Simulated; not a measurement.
In₂O₃

```yaml
crystal:
  lattice:
    - [5.57561, 0.00000, 0.00000]
    - [-2.78781, 4.82862, 0.00000]
    - [0.00000, 0.00000, 14.75844]
  atoms:
    - { symbol: In, position: [0.66667, 0.33333, 0.19053] }
    - { symbol: In, position: [0.33333, 0.66667, 0.52387] }
    - { symbol: In, position: [0.00000, 0.00000, 0.85720] }
    - { symbol: In, position: [0.33333, 0.66667, 0.30947] }
    - { symbol: In, position: [0.00000, 0.00000, 0.64280] }
    - { symbol: In, position: [0.66667, 0.33333, 0.97613] }
    - { symbol: In, position: [0.00000, 0.00000, 0.14280] }
    - { symbol: In, position: [0.66667, 0.33333, 0.47613] }
    - { symbol: In, position: [0.33333, 0.66667, 0.80947] }
    - { symbol: In, position: [0.33333, 0.66667, 0.02387] }
    - { symbol: In, position: [0.00000, 0.00000, 0.35720] }
    - { symbol: In, position: [0.66667, 0.33333, 0.69053] }
    - { symbol: O, position: [0.96322, 0.33333, 0.08333] }
    - { symbol: O, position: [0.62988, 0.66667, 0.41667] }
    - { symbol: O, position: [0.29655, 0.00000, 0.75000] }
    - { symbol: O, position: [0.66667, 0.62988, 0.08333] }
    - { symbol: O, position: [0.33333, 0.96322, 0.41667] }
    - { symbol: O, position: [0.00000, 0.29655, 0.75000] }
    - { symbol: O, position: [0.37012, 0.03678, 0.08333] }
    - { symbol: O, position: [0.03678, 0.37012, 0.41667] }
    - { symbol: O, position: [0.70345, 0.70345, 0.75000] }
    - { symbol: O, position: [0.70345, 0.00000, 0.25000] }
    - { symbol: O, position: [0.37012, 0.33333, 0.58333] }
    - { symbol: O, position: [0.03678, 0.66667, 0.91667] }
    - { symbol: O, position: [0.00000, 0.70345, 0.25000] }
    - { symbol: O, position: [0.66667, 0.03678, 0.58333] }
    - { symbol: O, position: [0.33333, 0.37012, 0.91667] }
    - { symbol: O, position: [0.29655, 0.29655, 0.25000] }
    - { symbol: O, position: [0.96322, 0.62988, 0.58333] }
    - { symbol: O, position: [0.62988, 0.96322, 0.91667] }
```

Space group R-3c; a structure from a database of computed crystals, not necessarily the ambient phase; a generated structure, not necessarily the stable one; computed pressure about −6 GPa in this cell.

Level of theory: DFT r2SCAN, scalar-relativistic, plane waves, PAW.

In a PAW calculation such maps are meaningful between the atoms, not at the nuclei.

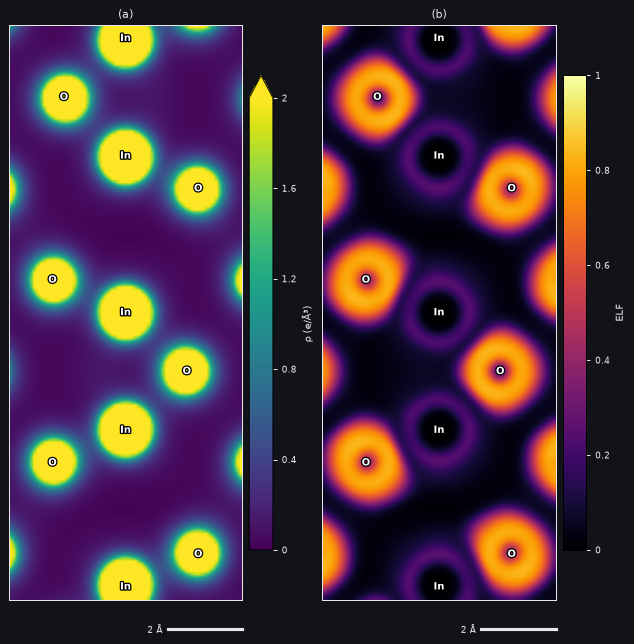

Figure 1. (a) valence pseudo-density; (b) ELF on the (100) plane of the conventional cell.

Question: Read the bonding off the picture.

Answer: Atoms in the plane: In and O.
In–O (2.16 Å): ρ at the midpoint is about 0.51 e/Å³; the ELF peaks at about 0.80 in the valence shell of O, 0.6 Å from its nucleus, and is about 0.15 at the midpoint; no localised pair shows between them.
In–O (2.29 Å): ρ is about 0.39 e/Å³ halfway; the ELF peaks at about 0.85 in the valence shell of O, 0.6 Å from its nucleus, and drops to about 0.10 between the two atoms: no shared electron pair shows on this line.
Between the atoms the lowest density in this plane is 0.02 e/Å³.

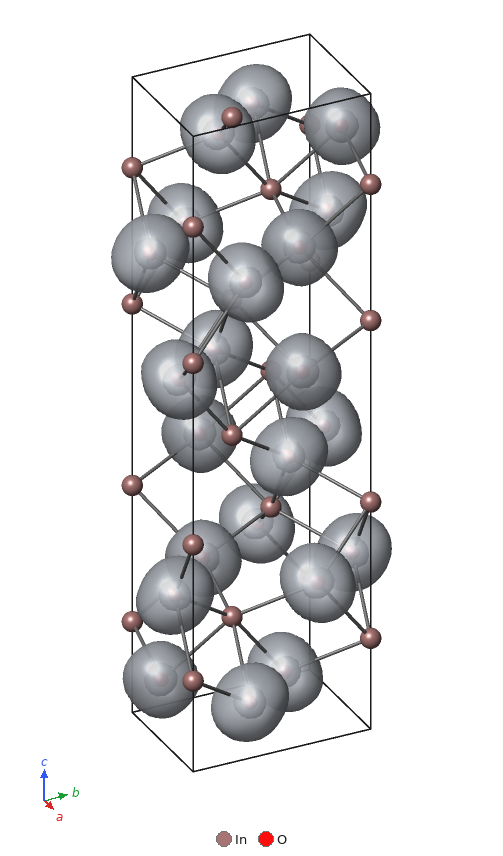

Figure 2. Isosurface of the electron localisation function at 0.7 (grey), seen slightly off an axis. Only the valence region is drawn (cores and ρ < 0.01 e/Å³ removed). Sticks mark near contacts.

Question: What do the ELF domains correspond to?

Answer: At this value the surface marks out 18 regions wrapped around O (the valence shell of each), counted in one cell of 30 atoms. Any copies at cell faces, edges or corners count once.

Question: Metal or insulator at this level of theory?

Answer: It is gapped, with a Kohn–Sham gap of 1.5 eV on the k-point mesh, an upper bound to the gap of this method.

Question: What Bader charges does the calculation give?

Answer: Electrons move from In towards O. Bader charges: In +1.94 and O −1.29 e.

Timing: the r2SCAN single point behind this (10 atoms in its input) took 3.7 min on one thread of Intel Xeon at 2.7 GHz, with a peak memory of 1.1 GiB. The command was `dft run input.yaml --threads 1 --pin off --max-ram 2560MiB --backend cpu --events-out ev --progress --plain --runs-dir out`. The host was shared, so the time is rough. The program was a development build.
